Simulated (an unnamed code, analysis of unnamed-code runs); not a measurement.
# Can an added hole hop between O atoms in BaTiO3 (Amm2)?, part 2 of 3

Aim: the energy barrier that a trapped hole meets when it moves from one O atom to another one nearby in BaTiO3 (Amm2). The model is a cell of 60 host atoms.

unnamed code; plane-wave PAW DFT, PBEsol+U; relaxation of all atoms of a supercell at fixed charge in a uniform background; PAW set soft_1.

So far. Step 2 (The cell without the carrier): The largest displacement from an ideal site is 0.088 Å. The cell has lost symmetry on the way: at this sampling the host distorts without any carrier, the carrier can change that, and the distances below mix its own distortion with the host's.

## (3) The hole on the first site

The nearest neighbour or neighbours of the site start displaced and the site's starting moment is changed by the carrier's spin, since a carrier doesn't trap itself in the undistorted lattice.

Input file A.relax/input.yaml:

```yaml
crystal:
  lattice:
    - [11.85024361, 0.0, 0.0]
    - [0.0, 5.65789993, 5.67831902]
    - [0.0, -5.65789993, 5.67831902]
  atoms:
    - { symbol: Ba, position: [0.003345, 0.004572, 0.004151] }
    - { symbol: Ti, position: [0.1737, 0.260349, 0.26007] }
    - { symbol: O, position: [0.163013, 0.490386, 0.239829] }
    - { symbol: O, position: [0.162998, 0.240116, 0.490097] }
    - { symbol: O, position: [-0.003713, 0.245197, 0.244848] }
    - { symbol: Ba, position: [0.003336, 0.004504, 0.50422] }
    - { symbol: Ti, position: [0.173711, 0.260438, 0.759999] }
    - { symbol: O, position: [0.162979, 0.490481, 0.739784] }
    - { symbol: O, position: [0.163029, 0.240178, 0.990009] }
    - { symbol: O, position: [-0.003712, 0.245264, 0.744833] }
    - { symbol: Ba, position: [0.003347, 0.50451, 0.004223] }
    - { symbol: Ti, position: [0.173701, 0.760416, 0.260002] }
    - { symbol: O, position: [0.163009, 0.990463, 0.239765] }
    - { symbol: O, position: [0.163001, 0.740225, 0.49004] }
    - { symbol: O, position: [-0.003726, 0.745215, 0.244827] }
    - { symbol: Ba, position: [0.003341, 0.504579, 0.504165] }
    - { symbol: Ti, position: [0.173701, 0.76036, 0.760078] }
    - { symbol: O, position: [0.163004, 0.990383, 0.739871] }
    - { symbol: O, position: [0.162982, 0.740137, 0.990104] }
    - { symbol: O, position: [-0.003725, 0.74519, 0.744858] }
    - { symbol: Ba, position: [0.336652, 0.00451, 0.004119] }
    - { symbol: Ti, position: [0.507025, 0.260382, 0.260055] }
    - { symbol: O, position: [0.49633, 0.490445, 0.239924] }
    - { symbol: O, position: [0.496311, 0.240182, 0.490084] }
    - { symbol: O, position: [0.3296, 0.245202, 0.244818] }
    - { symbol: Ba, position: [0.336655, 0.004468, 0.504147] }
    - { symbol: Ti, position: [0.507013, 0.229286, 0.761909] }
    - { symbol: O, position: [0.496329, 0.490472, 0.7398], spin: 1.0 }
    - { symbol: O, position: [0.496343, 0.240235, 0.990038] }
    - { symbol: O, position: [0.329613, 0.245234, 0.744782] }
    - { symbol: Ba, position: [0.336652, 0.504477, 0.004175] }
    - { symbol: Ti, position: [0.507025, 0.76041, 0.260035] }
    - { symbol: O, position: [0.49629, 0.990447, 0.239818] }
    - { symbol: O, position: [0.496332, 0.74024, 0.490061] }
    - { symbol: O, position: [0.329599, 0.745189, 0.244804] }
    - { symbol: Ba, position: [0.336645, 0.504535, 0.504112] }
    - { symbol: Ti, position: [0.507022, 0.791493, 0.761691] }
    - { symbol: O, position: [0.496343, 0.990408, 0.739828] }
    - { symbol: O, position: [0.49631, 0.740159, 0.990099] }
    - { symbol: O, position: [0.32959, 0.745156, 0.744848] }
    - { symbol: Ba, position: [0.669999, 0.004553, 0.004139] }
    - { symbol: Ti, position: [0.840378, 0.2604, 0.260102] }
    - { symbol: O, position: [0.829688, 0.490446, 0.23994] }
    - { symbol: O, position: [0.829691, 0.240155, 0.490122] }
    - { symbol: O, position: [0.662935, 0.245184, 0.244852] }
    - { symbol: Ba, position: [0.66998, 0.004473, 0.504184] }
    - { symbol: Ti, position: [0.840387, 0.260444, 0.760045] }
    - { symbol: O, position: [0.829673, 0.490508, 0.739851] }
    - { symbol: O, position: [0.829696, 0.240322, 0.990082] }
    - { symbol: O, position: [0.662923, 0.245231, 0.744776] }
    - { symbol: Ba, position: [0.670003, 0.504487, 0.00417] }
    - { symbol: Ti, position: [0.840371, 0.760456, 0.260042] }
    - { symbol: O, position: [0.829686, 0.990503, 0.23978] }
    - { symbol: O, position: [0.829698, 0.740329, 0.490083] }
    - { symbol: O, position: [0.662924, 0.745219, 0.244821] }
    - { symbol: Ba, position: [0.669987, 0.50452, 0.504139] }
    - { symbol: Ti, position: [0.840386, 0.76039, 0.760116] }
    - { symbol: O, position: [0.829698, 0.990461, 0.739993] }
    - { symbol: O, position: [0.82969, 0.740183, 0.990142] }
    - { symbol: O, position: [0.662942, 0.745175, 0.74485] }
total_charge: 1
basis:
  ecutwfc: 420
  xc_grid: 2
hamiltonian:
  xc: pbesol
  hubbard:
    sites: [{ species: O, l: p, u_eff: 6.0 }]
    projectors: ortho-atomic
  pseudopotentials: { kind: paw, paw: { folder: soft_1 }, xc_functional: pbe }
kpoints:
  mp_grid: { grid: [1, 1, 1] }
magnetization:
  spin_polarized: true
  initial_magnetization: 1
  spin_locking: { lock_magnetization: hard }
scf:
  occupations: { method: fermi_dirac, width: 0.01 }
  max_iter: 120
  lower_state_search: "off"
output:
  forces: true
relax:
  f_tol: 0.015
  max_steps: 70
  escape_saddle: false
checkpoint:
  write: "../A.relax.run"
  compress: false
  write_wavefunctions: true
  write_every: 100000
```

Command:

```bash
dft run input.yaml --threads 8 --pin off --max-ram 18841MiB --backend cpu --events-out ev --progress --plain --runs-dir out
```

Numbers of over 12 decimals in the logs are rounded to 6 here.

The log of the run:

```text
[...]
Crystal: 60 atoms, lattice volume = 761.434 Å³
Basis set: ecut = 420 eV, 14847 PW (Γ), exchange–correlation on 160×108×108 points (8 copies of the dense FFT grid, shifted against one another)
Bands: 300, of which v1, the nominal top of the filled ones, is band 240 counted from 1 (239 counted from 0)
Symmetry: 1 space group operations
[...]
k-points: 1
[...]
Starting moments: Σ|m| = 1 μB on 1 of 60 sites
[...]
SCF iter   1: F=—  HF=-120238.858986 eV  |F-HF|=—  |Δ(HF+E_count)|=         —  Δρ=2.98e-2 (↑2.83e-2 ↓2.98e-2)  dr2=3.19e1  dr2_m=1.39e-1  M=1.000 μB ∫|m|=1.337 μB  β_m=0.30  ethr=3.10e-3  ⟨swp⟩=6.0  Hψ=2294  notcnv=0  defer=5
[...]
spin=Collinear: Resta preconditioning applied to the charge; magnetization (m = ρ↑ − ρ↓) channel mixes plain (no charge-response kernel on spin).
SCF iter   2: F=—  HF=-120247.803422 eV  |F-HF|=—  |Δ(HF+E_count)|=    8.94e0  Δρ=2.18e-2 (↑1.94e-2 ↓2.18e-2)  dr2=1.57e1  dr2_m=1.93e-1  M=1.000 μB ∫|m|=1.282 μB  β_m=0.64  ethr=3.10e-3  ⟨swp⟩=3.0  Hψ=971  notcnv=0  defer=106
[...]
SCF iter  34: F=-120257.258881 eV  HF=-120257.258881 eV  |F-HF|=2.05e-7  |Δ(HF+E_count)|=   2.01e-5  Δρ=6.33e-6 (↑2.34e-6 ↓6.33e-6)  dr2=2.33e-7  dr2_m=6.41e-8  M=1.000 μB ∫|m|=1.164 μB  ethr=1.39e-10  ⟨swp⟩=4.0  Hψ=1661  notcnv=0
SCF 1 converged in 34 iterations: F = -120257.258881 eV  dr2 = 2.33e-7
[...]
relax step   1: F+E_penalty+E_count = -120257.25888089 eV  Δ(F+E_penalty+E_count) = +0.000e0 eV  max|allowed force component| = 7.669e0 eV/Å  Δτ_max = 0.0000 Å  (34 SCF iters, dr2 threshold 5.63e-6 eV, accepted)
[...]
relax step   2: F+E_penalty+E_count = -120257.90770962 eV  Δ(F+E_penalty+E_count) = -6.488e-1 eV  max|allowed force component| = 2.144e0 eV/Å  Δτ_max = 0.1950 Å  (7 SCF iters, dr2 threshold 1.00e-4 eV, accepted)
relax step   3: F+E_penalty+E_count = -120258.39739215 eV  Δ(F+E_penalty+E_count) = -4.897e-1 eV  max|allowed force component| = 1.824e0 eV/Å  Δτ_max = 0.0936 Å  (6 SCF iters, dr2 threshold 1.00e-4 eV, accepted)
relax step   4: F+E_penalty+E_count = -120257.85297125 eV  Δ(F+E_penalty+E_count) = +5.444e-1 eV  max|allowed force component| = 2.640e0 eV/Å  Δτ_max = 0.2000 Å  (10 SCF iters, dr2 threshold 1.00e-4 eV, rejected (line search))
relax step   5: F+E_penalty+E_count = -120258.59609535 eV  Δ(F+E_penalty+E_count) = -1.987e-1 eV  max|allowed force component| = 2.844e-1 eV/Å  Δτ_max = 0.0790 Å  (20 SCF iters, accepted)
relax step   6: F+E_penalty+E_count = -120258.61106580 eV  Δ(F+E_penalty+E_count) = -1.497e-2 eV  max|allowed force component| = 1.341e-1 eV/Å  Δτ_max = 0.0148 Å  (7 SCF iters, dr2 threshold 5.05e-6 eV, accepted)
relax step   7: F+E_penalty+E_count = -120258.61751783 eV  Δ(F+E_penalty+E_count) = -6.452e-3 eV  max|allowed force component| = 8.090e-2 eV/Å  Δτ_max = 0.0115 Å  (7 SCF iters, dr2 threshold 1.12e-6 eV, accepted)
relax step   8: F+E_penalty+E_count = -120258.61976040 eV  Δ(F+E_penalty+E_count) = -2.243e-3 eV  max|allowed force component| = 3.835e-2 eV/Å  Δτ_max = 0.0056 Å  (6 SCF iters, dr2 threshold 1.45e-6 eV, accepted)
relax step   9: F+E_penalty+E_count = -120258.62070537 eV  Δ(F+E_penalty+E_count) = -9.450e-4 eV  max|allowed force component| = 3.809e-2 eV/Å  Δτ_max = 0.0061 Å  (6 SCF iters, dr2 threshold 3.31e-7 eV, accepted)
relax step  10: F+E_penalty+E_count = -120258.62105627 eV  Δ(F+E_penalty+E_count) = -3.509e-4 eV  max|allowed force component| = 2.353e-2 eV/Å  Δτ_max = 0.0031 Å  (6 SCF iters, dr2 threshold 3.26e-7 eV, accepted)
SCF iter   1: F=—  HF=-120258.620062 eV  |F-HF|=—  |Δ(HF+E_count)|=         —  Δρ=6.46e-5 (↑5.09e-5 ↓6.46e-5)  dr2=9.65e-5  dr2_m=3.05e-6  M=1.000 μB ∫|m|=1.183 μB  β_m=0.30  ethr=1.65e-7  ⟨swp⟩=4.0  Hψ=1364  notcnv=0  defer=106
[...]
SCF iter   6: F=-120258.621189 eV  HF=-120258.621189 eV  |F-HF|=6.13e-9  |Δ(HF+E_count)|=   1.26e-8  Δρ=1.14e-6 (↑5.19e-7 ↓1.14e-6)  dr2=9.59e-9  dr2_m=2.00e-9  M=1.000 μB ∫|m|=1.183 μB  ethr=2.09e-11  ⟨swp⟩=3.0  Hψ=1404  notcnv=0
SCF 11 converged in 6 iterations: F = -120258.621189 eV  dr2 = 9.59e-9
relax step  11: F+E_penalty+E_count = -120258.62118942 eV  Δ(F+E_penalty+E_count) = -1.332e-4 eV  max|allowed force component| = 9.747e-3 eV/Å  Δτ_max = 0.0013 Å  (6 SCF iters, accepted)
NSCF: frozen V_eff on 1 k-points
[...]
SCF converged after 6 iterations
Stability checked in part: among states of this total moment the steps that led to this state did not find it unstable. No probe was made; neither looks for a lower state of another moment (fixed_total_moment; see scf.lower_state_search)
Magnetization: 1.0000 μB (240.0000 up, 239.0000 down)
Absolute magnetization: 1.1832 μB (∫|ρ↑−ρ↓|, with the PAW one-centre terms)
[...]
Per-site moments (μB) at R_I (Å): [(1.2017540388111817e-5, 1.104434), (-0.00016675, 0.764752), (0.00171797, 0.766437), [... 57 left out ...]
Free energy (F): -120258.621189 eV
[...]
Internal energy: -120258.621189 eV  (E = F + TS)
E sigma→0 (E₀):  -120258.621189 eV
Fermi energy:    9.888486 (↑ 10.132425, ↓ 9.885416) eV
[...]
--- Forces (eV/Å), atoms counted from 1 ---
  atom   1  Ba    -0.00009893    -0.00189668    -0.00076544
  atom   2  Ti     0.00018385    -0.00302923    -0.00164004
  [... 20 atoms left out ...]
  atom  23  O     -0.00238163     0.00748895     0.00752040
  [... 3 atoms left out ...]
  atom  27  Ti     0.00706542    -0.00483823    -0.00332839
  atom  28  O     -0.00055039    -0.00344028    -0.00250355
  atom  29  O     -0.00172402     0.00822671    -0.00476920
  atom  30  O     -0.00196303    -0.00166229    -0.00098851
  atom  31  Ba     0.00129007    -0.00209449    -0.00097339
  [... 6 atoms left out ...]
  atom  38  O     -0.00011550     0.00739173     0.00834487
  atom  39  O      0.00115942    -0.00076363    -0.00085341
  [... 10 atoms left out ...]
  atom  50  O     -0.00569226    -0.00219014    -0.00077783
  atom  51  Ba    -0.00106301    -0.00566466     0.00025379
  [... 9 atoms left out ...]
  max |Σ_I F_I| component: 5.42e-5 eV/Å
--- Band table (eV) ---
[...]
Occupation matrices written to <dir>
--- Relaxed structure (11 steps of the walk, 10 accepted, 0 SCFs on fresh bases) ---
  F+E_penalty+E_count = -120258.62118942 eV   max|allowed force component| = 9.747e-3 eV/Å
  atoms:
    - { symbol: Ba, position: [0.003811, 0.004448, 0.003146] }
    - { symbol: Ti, position: [0.172176, 0.259969, 0.261021] }
    [... 20 atoms left out ...]
    - { symbol: O, position: [0.496838, 0.490118, 0.239172] }
    [... 3 atoms left out ...]
    - { symbol: Ti, position: [0.505368, 0.234510, 0.762156] }
    - { symbol: O, position: [0.497794, 0.496000, 0.739121] }
    - { symbol: O, position: [0.494910, 0.243218, 0.988520] }
    - { symbol: O, position: [0.332853, 0.255448, 0.743766] }
    - { symbol: Ba, position: [0.335220, 0.503145, 0.010165] }
    [... 6 atoms left out ...]
    - { symbol: O, position: [0.496765, 0.998034, 0.740196] }
    - { symbol: O, position: [0.495367, 0.743251, 0.988076] }
    [... 10 atoms left out ...]
    - { symbol: O, position: [0.658788, 0.255044, 0.743718] }
    - { symbol: Ba, position: [0.670295, 0.502338, 0.006892] }
    [... 9 atoms left out ...]
```

Run time: 92 s. Hardware: 8 threads of Arm Neoverse V2, shared host; peak memory 1.6 GiB; 11 min of CPU time.

Step by step:

| step | energy less that of the first step (eV) | largest force component (eV/Å) |
| --- | --- | --- |
| 1 | 0.0000 | 7.6694 |
| 2 | -0.6488 | 2.1436 |
| 3 | -1.1385 | 1.8242 |
| 4 | -0.5941 | 2.6404 |
| 5 | -1.3372 | 0.2844 |
| 6 | -1.3522 | 0.1341 |
| 7 | -1.3586 | 0.0809 |
| 8 | -1.3609 | 0.0384 |
| 9 | -1.3618 | 0.0381 |
| 10 | -1.3622 | 0.0235 |
| 11 | -1.3623 | 0.0097 |

Relaxation step 4 was tried and not accepted.

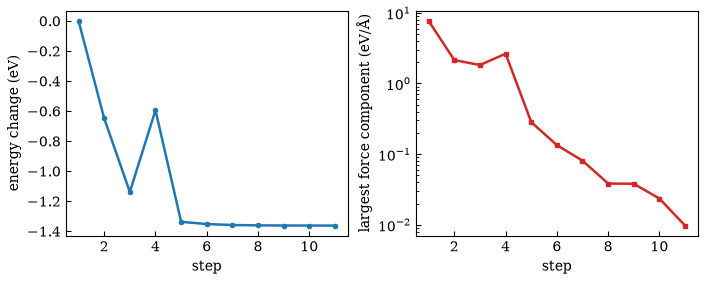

Energy and largest force along the relaxation.

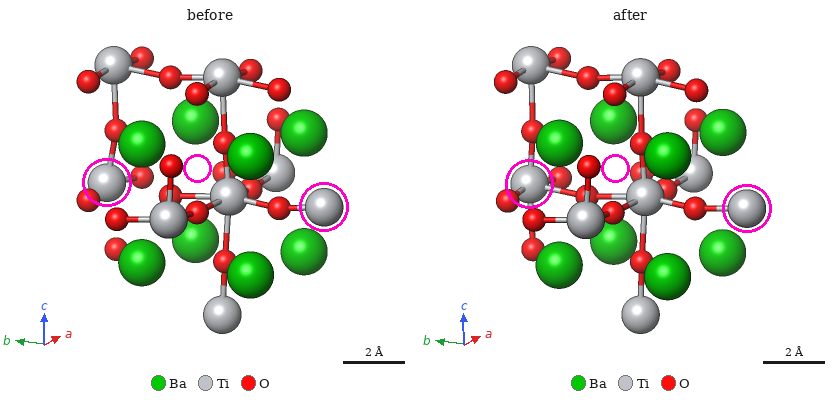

Before and after: the atoms that start within 5 Å of the centre. Ti37, which moves most, is ringed if it is among them. A ring with no atom in it marks the empty centre.

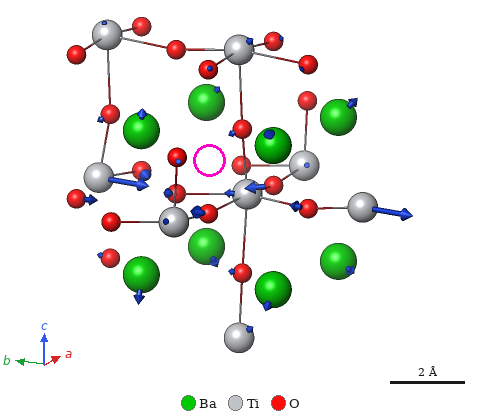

Displacements in the relaxation near the centre, exaggerated; the longest in the cell stands for 0.20 Å. A ring marks the centre wherever it is empty.

The atoms that moved most (Å):

| atom | dx | dy | dz | length |
| --- | --- | --- | --- | --- |
| Ti37 | -0.024 | -0.139 | -0.146 | 0.203 |
| O50 | -0.049 | 0.062 | 0.050 | 0.093 |
| O30 | 0.038 | 0.064 | 0.052 | 0.091 |
| O60 | -0.051 | -0.027 | -0.037 | 0.069 |
| Ba36 | -0.026 | 0.039 | -0.047 | 0.066 |
| Ba21 | -0.044 | -0.038 | 0.025 | 0.063 |
| O38 | 0.005 | 0.041 | 0.045 | 0.061 |
| O40 | 0.038 | -0.028 | -0.038 | 0.061 |

The moves above count from the input, in which the site's nearest neighbours were already displaced; the distances below compare with the cell without the carrier.

Distances from O28 without and with the hole:

| atom | without (Å) | with (Å) |
| --- | --- | --- |
| Ti27 | 1.85 | 2.11 |
| Ti37 | 2.17 | 2.18 |
| Ba36 | 2.68 | 2.74 |
| O50 | 2.79 | 2.72 |

The largest changes of the moments are 0.80 μB on O28, 0.04 μB on O50 and 0.03 μB on O60. The largest part sits on the chosen site.

## (4) The hole on the second site

The same start is made on the second site, to get the end of the hop.

Input file B.relax/input.yaml:

```yaml
crystal:
  lattice:
    - [11.85024361, 0.0, 0.0]
    - [0.0, 5.65789993, 5.67831902]
    - [0.0, -5.65789993, 5.67831902]
  atoms:
    - { symbol: Ba, position: [0.003345, 0.004572, 0.004151] }
    - { symbol: Ti, position: [0.1737, 0.260349, 0.26007] }
[... 24 atom lines left out ...]
    - { symbol: Ti, position: [0.507013, 0.262337, 0.728858] }
    - { symbol: O, position: [0.496329, 0.490472, 0.7398] }
    - { symbol: O, position: [0.496343, 0.240235, 0.990038], spin: 1.0 }
    - { symbol: O, position: [0.329613, 0.245234, 0.744782] }
    - { symbol: Ba, position: [0.336652, 0.504477, 0.004175] }
[... 18 atom lines left out ...]
    - { symbol: O, position: [0.662923, 0.245231, 0.744776] }
[... 9 atom lines left out ...]
    - { symbol: O, position: [0.662942, 0.745175, 0.74485] }
total_charge: 1
basis:
  ecutwfc: 420
  xc_grid: 2
hamiltonian:
  xc: pbesol
  hubbard:
    sites: [{ species: O, l: p, u_eff: 6.0 }]
    projectors: ortho-atomic
  pseudopotentials: { kind: paw, paw: { folder: soft_1 }, xc_functional: pbe }
kpoints:
  mp_grid: { grid: [1, 1, 1] }
magnetization:
  spin_polarized: true
  initial_magnetization: 1
  spin_locking: { lock_magnetization: hard }
scf:
  occupations: { method: fermi_dirac, width: 0.01 }
  max_iter: 120
  lower_state_search: "off"
output:
  forces: true
relax:
  f_tol: 0.015
  max_steps: 70
  escape_saddle: false
checkpoint:
  write: "../B.relax.run"
  compress: false
  write_wavefunctions: true
  write_every: 100000
```

The log of the run:

```text
[...]
Crystal: 60 atoms, lattice volume = 761.434 Å³
Basis set: ecut = 420 eV, 14847 PW (Γ), exchange–correlation on 160×108×108 points (8 copies of the dense FFT grid, shifted against one another)
Bands: 300, of which v1, the nominal top of the filled ones, is band 240 counted from 1 (239 counted from 0)
Symmetry: 1 space group operations
[...]
k-points: 1
[...]
Starting moments: Σ|m| = 1 μB on 1 of 60 sites
[...]
SCF iter   1: F=—  HF=-120238.855914 eV  |F-HF|=—  |Δ(HF+E_count)|=         —  Δρ=2.98e-2 (↑2.83e-2 ↓2.98e-2)  dr2=3.19e1  dr2_m=1.38e-1  M=1.000 μB ∫|m|=1.337 μB  β_m=0.30  ethr=3.10e-3  ⟨swp⟩=6.0  Hψ=2294  notcnv=0  defer=5
[...]
Occupation matrices written to <dir>
--- Relaxed structure (11 steps of the walk, 10 accepted, 0 SCFs on fresh bases) ---
  F+E_penalty+E_count = -120258.62118858 eV   max|allowed force component| = 9.758e-3 eV/Å
  atoms:
    - { symbol: Ba, position: [0.003269, 0.004826, 0.004235] }
    - { symbol: Ti, position: [0.175013, 0.260444, 0.259173] }
    [... 20 atoms left out ...]
    - { symbol: O, position: [0.495367, 0.488437, 0.242886] }
    [... 3 atoms left out ...]
    - { symbol: Ti, position: [0.505368, 0.262518, 0.734150] }
    - { symbol: O, position: [0.494910, 0.488881, 0.742858] }
    - { symbol: O, position: [0.497792, 0.239482, 0.995640] }
    - { symbol: O, position: [0.332853, 0.244130, 0.755087] }
    - { symbol: Ba, position: [0.335219, 0.510530, 0.002783] }
    [... 6 atoms left out ...]
    - { symbol: O, position: [0.494975, 0.991061, 0.742656] }
    - { symbol: O, position: [0.496839, 0.739535, 0.989755] }
    [... 10 atoms left out ...]
    - { symbol: O, position: [0.658788, 0.244077, 0.754682] }
    - { symbol: Ba, position: [0.670294, 0.507252, 0.001977] }
    [... 9 atoms left out ...]
[key lines of the parts left out:]
SCF converged after 6 iterations
Magnetization: 1.0000 μB (240.0000 up, 239.0000 down)
Free energy (F): -120258.621189 eV
Fermi energy:    9.888476 (↑ 10.132432, ↓ 9.885407) eV
```

The job ended after 95 s (8 threads; peak memory 1.6 GiB).

Distances from O29 without and with the hole:

| atom | without (Å) | with (Å) |
| --- | --- | --- |
| Ti27 | 1.85 | 2.11 |
| Ti22 | 2.17 | 2.18 |
| Ba21 | 2.68 | 2.74 |
| O50 | 2.79 | 2.72 |

The largest changes of the moments are 0.80 μB on O29, 0.04 μB on O50 and 0.03 μB on O45. The largest part sits on the chosen site.

(Part 2 of 3 ends here.)

[Logs are printed without paths, hosts, clocks, repeated set-up lines and the standing remarks that a program may print on its own settings, such as how far it seeks lower states.]

[Hosts, paths, dates, database ids (printed as entryN), source tags and the programs' standing remarks are cut or masked in the printed files.]
